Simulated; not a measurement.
# Two structures of La: comparison of enthalpies under pressure from a Python script

A script is to give a comparison of enthalpies under pressure; the system is two structures of La.

All numbers are computed with an electronic-structure code through its Python package. Level of theory: DFT PBE, plane waves, PAW.

### Step 1. Starting point

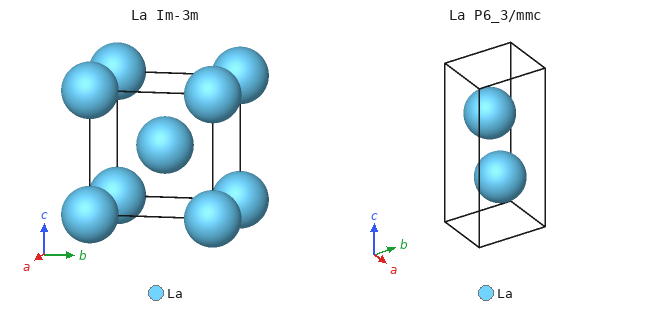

The starting structures, one conventional cell each, each at its own scale.

The script holds or builds the structure itself.

### Step 2. The script

File transition_la.py:

```python
"""Enthalpies of two structures of La under pressure."""

import dft as az
import numpy as np


def ground_state(name, crystal, pressure=0.0):
    calc = crystal.calculation()
    calc = calc.functional("pbe").basis(460)
    calc = calc.kpoints(spacing=0.3)
    calc = calc.occupations("gaussian", width=0.05)
    calc = calc.relax(force_tolerance=0.03, max_steps=40, cell=True, pressure=pressure)
    return calc.run()


def volume_per_atom(outcome):
    return abs(np.linalg.det(outcome.lattice.cell_ang)) / len(outcome.lattice.sites)

phases = {}
im_3m = (
    az.Lattice.from_parameters(3.678583, 3.678583, 3.678583, alpha=109.47122, beta=109.47122, gamma=109.47122)
    .atom("La", (0.0, 0.0, 0.0))
)
phases["Im-3m"] = im_3m
p6_3_mmc = (
    az.Lattice.from_parameters(3.75, 3.75, 6.07, alpha=90, beta=90, gamma=120)
    .space_group(194)
    .atom("La", (1 / 3, 2 / 3, 0.25))
)
phases["P6_3/mmc"] = p6_3_mmc

# enthalpy per atom at each pressure
pressures = [0, 10, 20, 30]
enthalpy, volume = {name: [] for name in phases}, {name: [] for name in phases}
for p in pressures:
    for name, crystal in phases.items():
        o = ground_state(name, crystal, pressure=p)
        volume[name].append(volume_per_atom(o))
        enthalpy[name].append(o.report["energy_sigma0_ev"] / len(o.lattice.sites) + p * volume[name][-1] / 160.21766)
gap = np.array(enthalpy["P6_3/mmc"]) - np.array(enthalpy["Im-3m"])
rows = [(p, va, vb, 1000 * d) for p, va, vb, d in zip(pressures, volume["Im-3m"], volume["P6_3/mmc"], gap)]
print("   P (GPa)  V Im-3m (A^3/atom)  V P6_3/mmc (A^3/atom)  H(P6_3/mmc) - H(Im-3m) (meV/atom)")
for row in rows:
    print(f"{row[0]:10d}  {row[1]:18.3f}  {row[2]:21.3f}  {row[3]:+33.1f}")
crossings = [p0 - g0 * (p1 - p0) / (g1 - g0) for p0, p1, g0, g1 in zip(pressures, pressures[1:], gap, gap[1:]) if g0 * g1 < 0]
print("crossing near", [round(float(p), 1) for p in crossings], "GPa") if crossings else print("no crossing in this range")
```

### Step 3. The run

Command:

```sh
> python transition_la.py
```

The program printed:

```text
   P (GPa)  V Im-3m (A^3/atom)  V P6_3/mmc (A^3/atom)  H(P6_3/mmc) - H(Im-3m) (meV/atom)
         0              37.682                 37.646                              -85.1
        10              28.986                 27.795                             -145.1
        20              25.026                 24.123                             -212.9
        30              21.953                 21.719                             -243.9
no crossing in this range
```

Run time: 63 s. Hardware: 1 thread of Arm Neoverse V2, shared host; peak memory 0.44 GiB.

Lines on the test bed's own set-up are left out of the output.

### Step 4. The engine's runs

From the records of these 8 runs:

| run | system | space group at the end | pressure asked (GPa) | energy from run 2 (meV/atom) | final volume (Å³/atom) | pressure (GPa) | SCF cycles in all | CPU time (s) |
| --- | --- | --- | --- | --- | --- | --- | --- | --- |
| 1 | La (1 atom) | Im-3m | 0 | 85.09 | 37.68 | 0.01 | 18 | 2 |
| 2 | La (2 atoms) | P6_3/mmc | 0 | 0.00 | 37.65 | 0.00 | 32 | 11 |
| 3 | La (1 atom) | Im-3m | 10 | 330.55 | 28.99 | 9.99 | 28 | 3.1 |
| 4 | La (2 atoms) | P6_3/mmc | 10 | 259.85 | 27.79 | 9.99 | 36 | 11 |
| 5 | La (1 atom) | Im-3m | 20 | 688.41 | 25.03 | 19.97 | 40 | 4.2 |
| 6 | La (2 atoms) | P6_3/mmc | 20 | 588.29 | 24.12 | 20.00 | 40 | 12 |
| 7 | La (1 atom) | Im-3m | 30 | 1158.80 | 21.95 | 30.00 | 44 | 4.7 |
| 8 | La (2 atoms) | P6_3/mmc | 30 | 958.64 | 21.72 | 29.99 | 50 | 15 |

Energies are extrapolated to zero smearing width, as in the script. 

Enthalpy H = E + pV of the second structure less the first:

| pressure (GPa) | ΔH (meV/atom) |
| --- | --- |
| 0 | -85.1 |
| 10 | -145.1 |
| 20 | -212.9 |
| 30 | -243.9 |

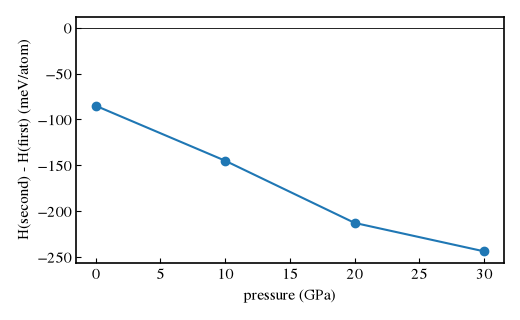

Enthalpy difference against pressure.

### Step 5. The relaxation of run 3, step by step

The steps of the relaxation:

```
step  E - E(step 1) (eV/cell)  largest force component (eV/Å)  pressure (GPa)  volume (Å³)
   1                   0.0000                          0.0000           -0.44        38.32
   2                   0.0629                          0.0000            4.85        32.98
   3                   0.2418                          0.0000            9.86        29.06
   4                   0.2480                          0.0000           10.05        28.96
   5                   0.2463                          0.0000           10.00        28.99
   6                   0.2466                          0.0000            9.99        28.99
```

Step 1 is the start. Step 6 repeats the geometry before it on a plane-wave basis chosen anew for that cell, so its energy need not be comparable with the rows above.

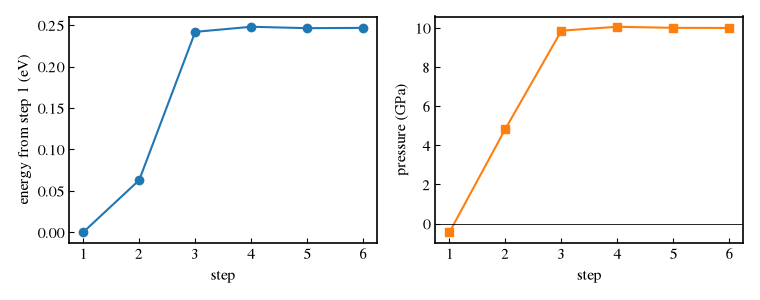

Energy and pressure along the relaxation.

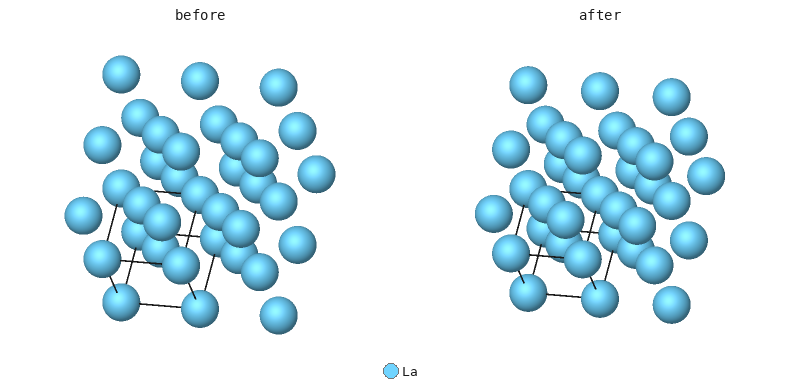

Before and after, at one scale.

Lengths and angles in the start's conventional setting:

«Before» is this run's own start.

|  | before | after | change |
| --- | --- | --- | --- |
| a (Å) | 4.248 | 3.870 | -8.9 % |
| b (Å) | 4.248 | 3.870 | -8.9 % |
| c (Å) | 4.248 | 3.870 | -8.9 % |
| volume (Å³/atom) | 38.32 | 28.99 | -24.4 % |
| shortest distance (Å) | 3.679 | 3.352 | -8.9 % |
| space group (0.01 Å) | Im-3m | Im-3m | same |

The run keeps the 48 symmetry operations of the start, so it could not have lowered the symmetry.

Under a set pressure the enthalpy E + pV is minimised, so E itself may rise.

### Step 6. Path of the relaxation of run 6

Relaxation path:

| step | energy from step 1 (eV/cell) | largest force component (eV/Å) | pressure (GPa) | volume (Å³) |
| --- | --- | --- | --- | --- |
| 1 | 0.0000 | 0.0000 | 0.63 | 73.92 |
| 2 | 0.1728 | 0.0000 | 5.14 | 63.84 |
| 3 | 0.5475 | 0.0000 | 10.37 | 55.37 |
| 4 | 1.1411 | 0.0000 | 19.66 | 48.50 |
| 5 | 1.2024 | 0.0000 | 20.43 | 47.99 |
| 6 | 1.1648 | 0.0000 | 19.96 | 48.27 |
| 7 | 1.1677 | 0.0000 | 20.01 | 48.25 |
| 8 | 1.1686 | 0.0000 | 20.00 | 48.25 |

Step 1 is the start. Step 8 repeats the geometry before it on a plane-wave basis chosen anew for that cell, so its energy need not be comparable with the rows above.

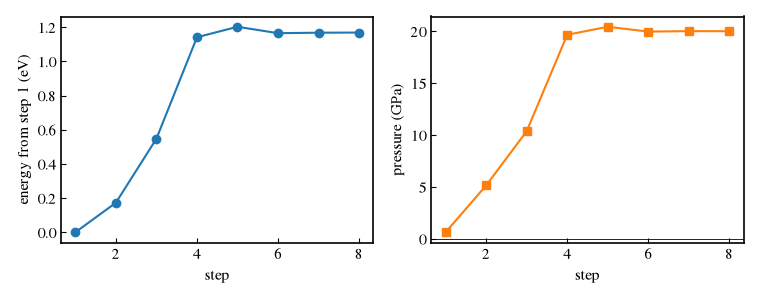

Energy and pressure along the relaxation.

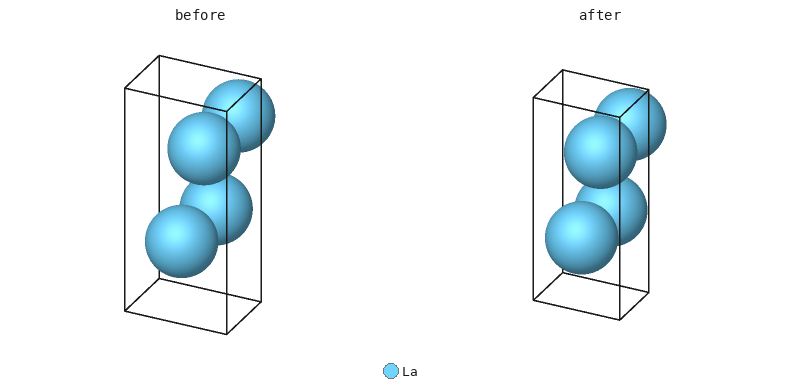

Before and after, at one scale.

«Before» is this run's own start.

|  | before | after | change |
| --- | --- | --- | --- |
| a (Å) | 3.750 | 3.177 | -15.3 % |
| b (Å) | 3.750 | 3.177 | -15.3 % |
| c (Å) | 6.070 | 5.519 | -9.1 % |
| volume (Å³/atom) | 36.96 | 24.12 | -34.7 % |
| shortest distance (Å) | 3.728 | 3.177 | -14.8 % |
| space group (0.01 Å) | P6_3/mmc | P6_3/mmc | same |

The run keeps the 24 symmetry operations of the start, so it could not have lowered the symmetry.

Under a set pressure the enthalpy E + pV is minimised, so E itself may rise.

### Step 7. What came out

| quantity | value |
| --- | --- |
| runs compared | 8 |
| crossing of the enthalpies | none in the range |

The second structure (P6_3/mmc) stays lower over the whole range, and pressure widens its lead. The dearest, run 8, took some 7.2 times as long as run 1. In run 3, over 4 moves the cell shrank by 24.4 % in volume under the 10 GPa asked, and the space group stayed Im-3m. In run 6, the volume shrank by 34.7 % over 6 moves under the 20 GPa asked, and the space group stayed P6_3/mmc. Reading the output:
- At a fixed pressure a relaxation lowers the enthalpy F + PV, while F alone can rise.
- Only these two structures are compared, at zero temperature and with their symmetry kept; either may be hypothetical, and another phase may be lower than both. Differences under about 40 meV an atom lie within the error of mesh and functional. Whether this is the phase that is stable at ambient conditions was not tested.
